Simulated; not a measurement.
# Rb2Cu: from a guess to a relaxed structure, part 2 of 3

The task: take a trial cell of Rb2Cu to zero force and stress.

DFT PBE, scalar-relativistic, plane waves, PAW. The steps go on from the part before.

## Step 3: Rough relaxation on the coarse mesh

File input.yaml:

```yaml
crystal:
  lattice:
    - [4.39219959, 0.0, 0.0]
    - [-2.19609979, 3.80375642, 0.0]
    - [0.0, 0.0, 4.79030591]
  atoms:
    - { symbol: Rb, position: [0.66666667, 0.33333333, 0.5] }
    - { symbol: Rb, position: [0.33333333, 0.66666667, 0.5] }
    - { symbol: Cu, position: [0.0, 0.0, 0.0] }
basis:
  ecutwfc: 420
kpoints:
  mp_grid: { grid: [6, 6, 4] }
hamiltonian:
  xc: pbe
scf:
  occupations: { method: gaussian, width: 0.1 }
  lower_state_search: "off"
output:
  forces: true
  stress: true
  eigenvalues: true
relax:
  adjacent_minimum: "off"
  f_tol: 0.04
  max_steps: 70
  cell: { stress_tol: 0.4 }
```

Started as:

```bash
> dft run input.yaml --threads 1 --pin off --max-ram 2048MiB --backend cpu --events-out ev --progress --plain --runs-dir out
```

Output:

```text
Warning: RAYON_NUM_THREADS=1 ignored (pool sized by the plan → 1); use --threads N
Engine: dft, aarch64-unknown-linux-gnu
Pseudopotentials: kind: paw
Pseudopotential: Rb, paw, valence charge 9, recommended cutoff 420 eV (normal), Rb.paw
Pseudopotential: Cu, paw, valence charge 19, recommended cutoff 420 eV (normal), Cu.paw
Functional definition: PBE
  parameter kappa = 0.804
  parameter beta = 0.06672455060314922
  exchange = pbe_x(kappa = kappa, mu = beta*pi^2/3)
  correlation = pbe_c(beta = beta)
Crystal: 3 atoms, lattice volume = 80.031 Å³
Basis set: ecut = 420 eV, 1559 PW (Γ), exchange–correlation on 60×60×72 points (8 copies of the dense FFT grid, shifted against one another)
Bands: 23, of which v1, the nominal top of the filled ones, is band 19 counted from 1 (18 counted from 0)
Symmetry: 24 space group operations
Space group: P6/mmm (ITA 191), of the structure as read, at distance tolerance 4.3e-5 Å
k-points: 21 of 144
Non-local potential: Rb, projectors of the file, l = 0: 3, l = 1: 2, l = 2: 2
Non-local potential: Cu, projectors of the file, l = 0: 3, l = 1: 2, l = 2: 3, l = 3: 1
PAW form: soft (Blöchl's): semilocal exchange-correlation on the pseudo side does not see the compensation charge
PAW one-centre angular grid: Rb, 110 points (default); XC on 64 Gauss nodes
PAW one-centre angular grid: Cu, 590 points (default); XC on 64 Gauss nodes
Initial density: superposition of atomic densities (neutral atoms: chi_scale 0, normalization atom), corrected by the library's trained network
Initial wavefunctions: pseudopotential atomic-orbital guess
Functional: x = pbe(κ = 0.804, μ = 0.2195149727645171), c = pbe(β = 0.06672455060314922)
SCF iter   1: F=—  HF=-13154.412714 eV  |F-HF|=—  |Δ(HF+E_count)|=         —  Δρ=7.90e-3  dr2=4.27e-2  ethr=1.77e-3  ⟨swp⟩=6.6  Hψ=2585  notcnv=0
preconditioner: auto → Kerker (q_TF=auto, 2.399 Å⁻¹)  [metal: Δε(μ)=0.020 eV  Ē_g=10.007 eV  σ=0.100 eV  W_gap=0.11  n_scr=20 (ndim 8)  ℏωp=20.8 eV  f_vac=0.000  D(μ)=2.81/eV (n_scr^D=20)]
SCF iter   2: F=—  HF=-13154.413200 eV  |F-HF|=—  |Δ(HF+E_count)|=   4.86e-4  Δρ=6.06e-3  dr2=2.81e-2  ethr=1.15e-4  ⟨swp⟩=2.0  Hψ=850  notcnv=0  defer=1
SCF iter   3: F=—  HF=-13154.409901 eV  |F-HF|=—  |Δ(HF+E_count)|=   3.30e-3  Δρ=3.80e-3  dr2=1.31e-2  ethr=7.59e-5  ⟨swp⟩=2.0  Hψ=672  notcnv=0  defer=2
SCF iter   4: F=—  HF=-13154.408394 eV  |F-HF|=—  |Δ(HF+E_count)|=   1.51e-3  Δρ=1.32e-3  dr2=3.11e-3  ethr=3.55e-5  ⟨swp⟩=2.1  Hψ=630  notcnv=0  defer=2
SCF iter   5: F=—  HF=-13154.408100 eV  |F-HF|=—  |Δ(HF+E_count)|=   2.94e-4  Δρ=5.50e-4  dr2=4.07e-4  ethr=8.41e-6  ⟨swp⟩=1.9  Hψ=608  notcnv=0  defer=1
SCF iter   6: F=—  HF=-13154.408059 eV  |F-HF|=—  |Δ(HF+E_count)|=   4.07e-5  Δρ=1.01e-4  dr2=1.27e-5  ethr=1.10e-6  ⟨swp⟩=2.0  Hψ=675  notcnv=0  defer=1
SCF iter   7: F=—  HF=-13154.407953 eV  |F-HF|=—  |Δ(HF+E_count)|=   1.06e-4  Δρ=3.41e-5  dr2=7.97e-7  ethr=3.44e-8  ⟨swp⟩=2.0  Hψ=737  notcnv=0  defer=2
SCF iter   8: F=-13154.407954 eV  HF=-13154.407954 eV  |F-HF|=1.20e-7  |Δ(HF+E_count)|=   2.71e-7  Δρ=1.08e-5  dr2=9.78e-8  ethr=2.70e-10  ⟨swp⟩=6.5  Hψ=2453  notcnv=0
SCF 1 converged in 8 iterations: F = -13154.407954 eV  dr2 = 9.78e-8
relax step   1: F+E_penalty+E_count = -13154.40795355 eV  Δ(F+E_penalty+E_count) = +0.000e0 eV  max|allowed force component| = 5.921e-16 eV/Å  Δτ_max = 0.0000 Å  P = +20.274 GPa  Ω = 80.031 Å³  (8 SCF iters, dr2 threshold 1.00e-7 eV, accepted)
Crystal: 3 atoms, lattice volume = 87.622 Å³
Basis set: ecut = 420 eV, 1713 PW (Γ), exchange–correlation on 60×60×72 points (8 copies of the dense FFT grid, shifted against one another)
Initial density: handed on by an earlier stage of this run
Initial wavefunctions: those handed on with the density
iter 1 solved again at ethr=1.19e-3 eV; its pass at ethr=3.10e-3 eV (dr2=4.41e-1 eV) is discarded
SCF iter   1: F=—  HF=-13155.794225 eV  |F-HF|=—  |Δ(HF+E_count)|=         —  Δρ=1.97e-2  dr2=4.41e-1  ethr=1.19e-3  ⟨swp⟩=1.0  Hψ=3164  notcnv=0
preconditioner: auto → Kerker (q_TF=auto, 2.363 Å⁻¹)  [metal: Δε(μ)=0.048 eV  Ē_g=10.010 eV  σ=0.100 eV  W_gap=0.26  n_scr=20 (ndim 8)  ℏωp=19.8 eV  f_vac=0.000  D(μ)=3.52/eV (n_scr^D=22)]
SCF iter   2: F=—  HF=-13155.755527 eV  |F-HF|=—  |Δ(HF+E_count)|=   3.87e-2  Δρ=1.82e-2  dr2=1.58e-1  ethr=1.19e-3  ⟨swp⟩=2.9  Hψ=760  notcnv=0
SCF iter   3: F=—  HF=-13155.717051 eV  |F-HF|=—  |Δ(HF+E_count)|=   3.85e-2  Δρ=5.53e-3  dr2=7.50e-2  ethr=4.26e-4  ⟨swp⟩=2.0  Hψ=1023  notcnv=0  defer=4
SCF iter   4: F=—  HF=-13155.699140 eV  |F-HF|=—  |Δ(HF+E_count)|=   1.79e-2  Δρ=2.92e-3  dr2=8.89e-3  ethr=2.03e-4  ⟨swp⟩=2.0  Hψ=675  notcnv=0  defer=4
SCF iter   5: F=—  HF=-13155.697763 eV  |F-HF|=—  |Δ(HF+E_count)|=   1.38e-3  Δρ=2.44e-3  dr2=4.73e-3  ethr=2.40e-5  ⟨swp⟩=2.0  Hψ=757  notcnv=0  defer=3
SCF iter   6: F=—  HF=-13155.697283 eV  |F-HF|=—  |Δ(HF+E_count)|=   4.81e-4  Δρ=1.21e-3  dr2=1.01e-3  ethr=1.28e-5  ⟨swp⟩=1.4  Hψ=488  notcnv=0  defer=3
SCF iter   7: F=—  HF=-13155.697207 eV  |F-HF|=—  |Δ(HF+E_count)|=   7.56e-5  Δρ=1.22e-4  dr2=1.43e-5  ethr=2.74e-6  ⟨swp⟩=2.0  Hψ=613  notcnv=0  defer=3
SCF iter   8: F=—  HF=-13155.697054 eV  |F-HF|=—  |Δ(HF+E_count)|=   1.53e-4  Δρ=4.01e-5  dr2=1.48e-6  ethr=3.87e-8  ⟨swp⟩=2.0  Hψ=752  notcnv=0  defer=3
SCF iter   9: F=-13155.697054 eV  HF=-13155.697055 eV  |F-HF|=2.93e-8  |Δ(HF+E_count)|=   9.60e-8  Δρ=9.99e-6  dr2=1.13e-7  ethr=8.11e-10  ⟨swp⟩=7.8  Hψ=2485  notcnv=0
SCF 2 converged in 9 iterations: F = -13155.697054 eV  dr2 = 1.13e-7
relax step   2: F+E_penalty+E_count = -13155.69705449 eV  Δ(F+E_penalty+E_count) = -1.289e0 eV  max|allowed force component| = 1.110e-16 eV/Å  Δτ_max = 0.0000 Å  P = +12.932 GPa  Ω = 87.622 Å³  energy of the carried Pulay correction = -7.698e-4 eV  (9 SCF iters, dr2 threshold 3.00e-7 eV, accepted)
Crystal: 3 atoms, lattice volume = 94.742 Å³
Basis set: ecut = 420 eV, 1815 PW (Γ), exchange–correlation on 60×60×72 points (8 copies of the dense FFT grid, shifted against one another)
iter 1 solved again at ethr=7.33e-4 eV; its pass at ethr=3.10e-3 eV (dr2=2.71e-1 eV) is discarded
SCF iter   1: F=—  HF=-13156.640447 eV  |F-HF|=—  |Δ(HF+E_count)|=         —  Δρ=1.59e-2  dr2=2.70e-1  ethr=7.33e-4  ⟨swp⟩=1.0  Hψ=3159  notcnv=0
preconditioner: auto → Kerker (q_TF=auto, 2.333 Å⁻¹)  [metal: Δε(μ)=0.071 eV  Ē_g=9.873 eV  σ=0.100 eV  W_gap=0.35  n_scr=20 (ndim 8)  ℏωp=19.1 eV  f_vac=0.000  D(μ)=3.17/eV (n_scr^D=20)]
SCF iter   2: F=—  HF=-13156.618977 eV  |F-HF|=—  |Δ(HF+E_count)|=   2.15e-2  Δρ=1.44e-2  dr2=9.57e-2  ethr=7.30e-4  ⟨swp⟩=3.0  Hψ=757  notcnv=0
SCF iter   3: F=—  HF=-13156.593737 eV  |F-HF|=—  |Δ(HF+E_count)|=   2.52e-2  Δρ=4.08e-3  dr2=3.75e-2  ethr=2.59e-4  ⟨swp⟩=2.0  Hψ=1103  notcnv=0  defer=3
SCF iter   4: F=—  HF=-13156.584581 eV  |F-HF|=—  |Δ(HF+E_count)|=   9.16e-3  Δρ=2.29e-3  dr2=4.45e-3  ethr=1.01e-4  ⟨swp⟩=2.0  Hψ=618  notcnv=0  defer=3
SCF iter   5: F=—  HF=-13156.584357 eV  |F-HF|=—  |Δ(HF+E_count)|=   2.24e-4  Δρ=2.20e-3  dr2=4.21e-3  ethr=1.20e-5  ⟨swp⟩=2.0  Hψ=749  notcnv=0  defer=4
SCF iter   6: F=—  HF=-13156.583874 eV  |F-HF|=—  |Δ(HF+E_count)|=   4.83e-4  Δρ=1.13e-3  dr2=1.08e-3  ethr=1.14e-5  ⟨swp⟩=1.0  Hψ=503  notcnv=0  defer=4
SCF iter   7: F=—  HF=-13156.583723 eV  |F-HF|=—  |Δ(HF+E_count)|=   1.51e-4  Δρ=1.43e-4  dr2=1.84e-5  ethr=2.92e-6  ⟨swp⟩=2.0  Hψ=613  notcnv=0  defer=4
SCF iter   8: F=—  HF=-13156.583536 eV  |F-HF|=—  |Δ(HF+E_count)|=   1.88e-4  Δρ=1.82e-5  dr2=4.48e-7  ethr=4.96e-8  ⟨swp⟩=2.0  Hψ=761  notcnv=0  defer=4
SCF iter   9: F=-13156.583536 eV  HF=-13156.583536 eV  |F-HF|=9.48e-9  |Δ(HF+E_count)|=   1.82e-7  Δρ=4.87e-6  dr2=4.38e-8  ethr=8.11e-10  ⟨swp⟩=8.5  Hψ=2549  notcnv=0
SCF 3 converged in 9 iterations: F = -13156.583536 eV  dr2 = 4.38e-8
relax step   3: F+E_penalty+E_count = -13156.58353577 eV  Δ(F+E_penalty+E_count) = -8.865e-1 eV  max|allowed force component| = 1.110e-16 eV/Å  Δτ_max = 0.0000 Å  P = +8.112 GPa  Ω = 94.742 Å³  energy of the carried Pulay correction = -1.432e-3 eV  (9 SCF iters, dr2 threshold 3.00e-7 eV, accepted)
[... from here on, the SCF cycles and remarks between the steps are left out ...]
relax step   4: F+E_penalty+E_count = -13157.19009468 eV  Δ(F+E_penalty+E_count) = -6.066e-1 eV  max|allowed force component| = 7.401e-17 eV/Å  Δτ_max = 0.0000 Å  P = +4.638 GPa  Ω = 101.464 Å³  energy of the carried Pulay correction = -2.011e-3 eV  (8 SCF iters, dr2 threshold 3.00e-7 eV, accepted)
relax step   5: F+E_penalty+E_count = -13157.54483235 eV  Δ(F+E_penalty+E_count) = -3.547e-1 eV  max|allowed force component| = 1.735e-17 eV/Å  Δτ_max = 0.0000 Å  P = +1.909 GPa  Ω = 107.143 Å³  energy of the carried Pulay correction = -2.469e-3 eV  (8 SCF iters, dr2 threshold 3.00e-7 eV, accepted)
relax step   6: F+E_penalty+E_count = -13157.68326446 eV  Δ(F+E_penalty+E_count) = -1.384e-1 eV  max|allowed force component| = 2.467e-17 eV/Å  Δτ_max = 0.0000 Å  P = -0.427 GPa  Ω = 109.386 Å³  energy of the carried Pulay correction = -2.645e-3 eV  (7 SCF iters, dr2 threshold 3.00e-7 eV, accepted)
relax step   7: F+E_penalty+E_count = -13157.68951483 eV  Δ(F+E_penalty+E_count) = -6.250e-3 eV  max|allowed force component| = 4.510e-17 eV/Å  Δτ_max = 0.0000 Å  P = -0.220 GPa  Ω = 107.450 Å³  energy of the carried Pulay correction = -2.497e-3 eV  (7 SCF iters, dr2 threshold 3.00e-7 eV, accepted)
relax step   8: F+E_penalty+E_count = -13157.94905600 eV  Δ(F+E_penalty+E_count) = -2.595e-1 eV  max|allowed force component| = 4.626e-17 eV/Å  Δτ_max = 0.0000 Å  P = +3.066 GPa  Ω = 107.450 Å³  stress off target by 4.47e0 GPa  SCF on the basis re-selected at this cell (its energy is not comparable with the rows above)  (10 SCF iters)
relax step   9: F+E_penalty+E_count = -13158.11518602 eV  Δ(F+E_penalty+E_count) = -1.661e-1 eV  max|allowed force component| = 1.234e-16 eV/Å  Δτ_max = 0.0000 Å  P = +2.012 GPa  Ω = 114.073 Å³  energy of the carried Pulay correction = -6.309e-4 eV  (8 SCF iters, dr2 threshold 3.00e-7 eV, accepted)
relax step  10: F+E_penalty+E_count = -13158.22890790 eV  Δ(F+E_penalty+E_count) = -1.137e-1 eV  max|allowed force component| = 8.905e-17 eV/Å  Δτ_max = 0.0000 Å  P = +0.964 GPa  Ω = 123.434 Å³  energy of the carried Pulay correction = -2.043e-3 eV  (8 SCF iters, dr2 threshold 3.00e-7 eV, accepted)
relax step  11: F+E_penalty+E_count = -13158.27150613 eV  Δ(F+E_penalty+E_count) = -4.260e-2 eV  max|allowed force component| = 1.654e-16 eV/Å  Δτ_max = 0.0000 Å  P = +0.117 GPa  Ω = 133.175 Å³  energy of the carried Pulay correction = -3.398e-3 eV  (7 SCF iters, dr2 threshold 3.00e-7 eV, accepted)
Basis set: ecut = 420 eV, 2599 PW (Γ), exchange–correlation on 90×90×60 points (8 copies of the dense FFT grid, shifted against one another)
iter 1 solved again at ethr=1.34e-6 eV; its pass at ethr=3.10e-3 eV (dr2=4.97e-4 eV) is discarded
SCF iter   1: F=—  HF=-13158.224048 eV  |F-HF|=—  |Δ(HF+E_count)|=         —  Δρ=1.56e-3  dr2=3.01e-4  ethr=1.34e-6  ⟨swp⟩=3.1  Hψ=3603  notcnv=0
preconditioner: auto → Resta (q_TF=auto, 2.204 Å⁻¹)  ε∞=4.2  [insulator: Δε(μ)=0.148 eV  Ē_g=9.057 eV  σ=0.100 eV  W_gap=0.58  n_scr=26 (ndim 8)  ℏωp=16.1 eV  f_vac=0.000  D(μ)=1.43/eV (n_scr^D=6)  ε∞_Penn≈4.2]
SCF iter   2: F=—  HF=-13158.266761 eV  |F-HF|=—  |Δ(HF+E_count)|=   4.27e-2  Δρ=1.83e-3  dr2=2.39e-3  ethr=8.14e-7  ⟨swp⟩=2.0  Hψ=876  notcnv=0  recentre
SCF iter   3: F=—  HF=-13158.261150 eV  |F-HF|=—  |Δ(HF+E_count)|=   5.61e-3  Δρ=9.19e-4  dr2=3.63e-5  ethr=8.14e-7  ⟨swp⟩=2.0  Hψ=872  notcnv=0
SCF iter   4: F=—  HF=-13158.279013 eV  |F-HF|=—  |Δ(HF+E_count)|=   1.79e-2  Δρ=2.32e-4  dr2=2.85e-6  ethr=9.81e-8  ⟨swp⟩=2.0  Hψ=873  notcnv=0
SCF iter   5: F=—  HF=-13158.280119 eV  |F-HF|=—  |Δ(HF+E_count)|=   1.11e-3  Δρ=5.13e-5  dr2=2.67e-7  ethr=7.69e-9  ⟨swp⟩=2.0  Hψ=874  notcnv=0
SCF iter   6: F=—  HF=-13158.280172 eV  |F-HF|=—  |Δ(HF+E_count)|=   5.31e-5  Δρ=9.87e-6  dr2=5.92e-8  ethr=7.23e-10  ⟨swp⟩=2.0  Hψ=874  notcnv=0
SCF iter   7: F=—  HF=-13158.280174 eV  |F-HF|=—  |Δ(HF+E_count)|=   1.73e-6  Δρ=5.63e-6  dr2=4.95e-8  ethr=1.60e-10  ⟨swp⟩=2.0  Hψ=555  notcnv=0
SCF iter   8: F=—  HF=-13158.280174 eV  |F-HF|=—  |Δ(HF+E_count)|=  6.66e-10  Δρ=1.09e-6  dr2=3.71e-9  ethr=1.34e-10  ⟨swp⟩=2.0  Hψ=564  notcnv=0
SCF iter   9: F=-13158.280174 eV  HF=-13158.280174 eV  |F-HF|=3.15e-10  |Δ(HF+E_count)|=  1.02e-10  Δρ=4.17e-7  dr2=3.86e-10  ethr=5.19e-12  ⟨swp⟩=4.2  Hψ=1538  notcnv=0
SCF 12 converged in 9 iterations: F = -13158.280174 eV  dr2 = 3.86e-10
relax step  12: F+E_penalty+E_count = -13158.28017389 eV  Δ(F+E_penalty+E_count) = -8.668e-3 eV  max|allowed force component| = 1.654e-16 eV/Å  Δτ_max = 0.0000 Å  P = +0.264 GPa  Ω = 133.175 Å³  stress off target by 3.52e-1 GPa  SCF on the basis re-selected at this cell (its energy is not comparable with the rows above)  (9 SCF iters)
basis re-selected at this cell: Δ(F+E_penalty+E_count) = -8.668e-3 eV, ΔP = +0.147 GPa vs the last step (what re-selecting the basis moved, of the pressure what is left beyond the Pulay correction that the steps carried, after the strain that the cell walked since its last selection, with what the two solves' SCF thresholds leave and, on support functions, any second-order correction that the steps lacked; it is no measure of the basis error at this ecutwfc). The dense FFT grid was sized anew with the basis: this SCF ran on 45×45×30 points, the steps before it on 40×40×30, so part of this shift can come from that change (see relax.cell in the input reference). This SCF's stress stands 3.52e-1 GPa from its target on what of the cell is left free (relax.cell.stress_tol is 4.00e-1 GPa) and its largest allowed force component is 1.65e-16 eV/Å (relax.f_tol is 4.00e-2 eV/Å): within both
SCF converged after 9 iterations
Free energy (F): -13158.280174 eV
Harris-Foulkes:  -13158.280174 eV  (|F-HF|=3.15e-10)
Internal energy: -13158.273188 eV  (E = F + TS)
E sigma→0 (E₀):  -13158.276681 eV
Entropy (-TS):   -0.006986 eV (-2.329 meV/atom)
Fermi energy:    4.869024 eV
--- Per-component energies (eV) ---
  E_band       = -751.588574
  E_kinetic    = 683.825240
  E_local      = -7658.964560  (includes V_loc(G=0)·N_el)
  E_nonlocal   = 746.452412
  E_hartree    = 3201.916259
  E_xc         = -346.589914
  E_vxc        = -383.709303  (∫ρ·V_xc dr)
  E_paw        = -6908.163358  (= ΣΔE_a)
  E_vpaw       = -543.027046  (= ΣTr[D̂ρ^β])
  E_aug_tail   = 0.000269  (compensation charges beyond the density's cutoff)
  E_ewald      = -2876.749536
  E_smearing   = -0.006986  (= −TS)
  E_closure    = 0.000000  (closes the sum)
  Σ components = -13158.280174   (vs F -13158.280174, Δ=0.00e0)
--- Forces (eV/Å), atoms counted from 1 ---
  atom   1  Rb    -0.00000000     0.00000000     0.00000000
  atom   2  Rb     0.00000000     0.00000000    -0.00000000
  atom   3  Cu     0.00000000     0.00000000     0.00000000
  max |Σ_I F_I| component: 9.25e-18 eV/Å
--- Stress (GPa, compression-positive) ---
        0.352025      -0.000000       0.000000
       -0.000000       0.352025       0.000000
        0.000000       0.000000       0.087531
  P = ⅓ Tr σ = 0.2639 GPa (2.639 kbar)
--- Band table (eV; the first three rows and the last of 21) ---
  k-point 0: bands = ["-106.6231", "-64.0382", "-64.0382", "-63.9984", "-24.2087", "-24.0463", "-8.6273", "-8.6273", "-8.1321", "-7.9368", "-7.9293", "-7.9293", "1.4644", "3.0715", "3.1062", "3.1062", "3.1919", "3.1919", "6.0582", "6.0582", "6.3908", "7.6942", "8.2357"]
  k-point 1: bands = ["-106.6231", "-64.0382", "-64.0382", "-63.9984", "-24.1999", "-24.0386", "-8.6058", "-8.6058", "-8.3027", "-8.0699", "-7.9152", "-7.9152", "2.0986", "3.0945", "3.0945", "3.1390", "3.1390", "3.1523", "6.4432", "6.4587", "6.4587", "7.3977", "7.3977"]
  k-point 2: bands = ["-106.6231", "-64.0382", "-64.0382", "-63.9984", "-24.1910", "-24.0308", "-8.5840", "-8.5840", "-8.4642", "-8.1981", "-7.9010", "-7.9010", "3.0325", "3.0806", "3.0806", "3.0909", "3.0909", "3.6555", "4.3980", "6.8163", "6.8163", "7.1503", "7.1503"]
  k-point 20: bands = ["-106.6231", "-64.0382", "-64.0382", "-63.9984", "-24.1117", "-24.1117", "-8.6861", "-8.3314", "-8.3314", "-8.2508", "-8.2508", "-7.7857", "3.0216", "3.0906", "3.0906", "3.1268", "3.1268", "3.6041", "5.4201", "5.6407", "5.6407", "7.6274", "7.6274"]
--- Relaxed structure (10 steps of the walk, 10 accepted, 2 SCFs on fresh bases) ---
  F+E_penalty+E_count = -13158.28017389 eV   max|allowed force component| = 1.654e-16 eV/Å   (the final SCF, on the basis selected at the relaxed cell)
  cell:  # Å, volume = 133.1751 Å³
    - [6.084090210135457, -3.998737812508725e-9, 1.3086151858642374e-34]
    - [-3.0420451016047196, 5.268976682892879, -1.7876015861789398e-34]
    - [1.2845045486017964e-33, -1.4272272762242177e-34, 4.154330424969159]
  atoms:
    - { symbol: Rb, position: [0.6666666666666665, 0.33333333333333326, 0.4999999999999999] }
    - { symbol: Rb, position: [0.3333333333333333, 0.6666666666666665, 0.4999999999999999] }
    - { symbol: Cu, position: [7.556122570096716e-35, -8.438719154805411e-36, 0.0] }
```

It took 34 s on 1 thread of Arm Neoverse V2, shared host; peak memory 0.4 GiB.

Relaxation path:

| step | energy from step 1 (eV/cell) | largest force component (eV/Å) | pressure (GPa) | volume (Å³) |
| --- | --- | --- | --- | --- |
| 1 | 0.0000 | 0.0000 | 20.27 | 80.03 |
| 2 | -1.2891 | 0.0000 | 12.93 | 87.62 |
| 3 | -2.1756 | 0.0000 | 8.11 | 94.74 |
| 4 | -2.7821 | 0.0000 | 4.64 | 101.46 |
| 5 | -3.1369 | 0.0000 | 1.91 | 107.14 |
| 6 | -3.2753 | 0.0000 | -0.43 | 109.39 |
| 7 | -3.2816 | 0.0000 | -0.22 | 107.45 |
| 8 | -3.5411 | 0.0000 | 3.07 | 107.45 |
| 9 | -3.7072 | 0.0000 | 2.01 | 114.07 |
| 10 | -3.8210 | 0.0000 | 0.96 | 123.43 |
| 11 | -3.8636 | 0.0000 | 0.12 | 133.18 |
| 12 | -3.8722 | 0.0000 | 0.26 | 133.18 |

Step 1 is the start. Steps 8, 12 each repeat the geometry before them on a plane-wave basis chosen anew, so the energy can jump there without any move.

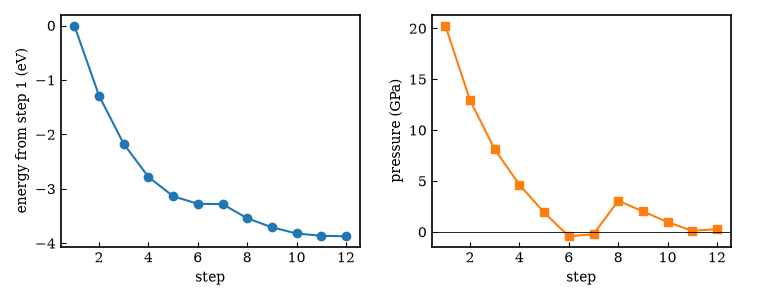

Energy and pressure along the relaxation.

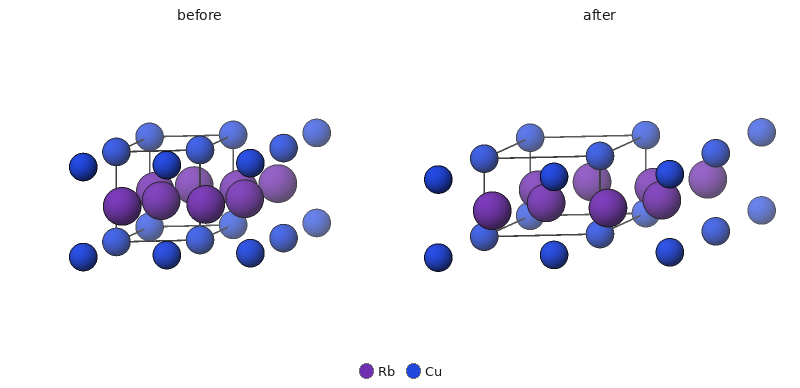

The structure before (left) and after (right) the relaxation, drawn at the same scale.

|  | before | after | change |
| --- | --- | --- | --- |
| a (Å) | 4.392 | 6.084 | +38.5 % |
| b (Å) | 4.392 | 6.084 | +38.5 % |
| c (Å) | 4.790 | 4.154 | -13.3 % |
| volume (Å³/atom) | 26.68 | 44.39 | +66.4 % |
| shortest distance (Å) | 2.536 | 3.513 | +38.5 % |
| space group (0.01 Å) | P6/mmm | P6/mmm | same |

The run keeps the 24 symmetry operations of the start, so it could not have lowered the symmetry.

(Continued in part 3 of 3.)
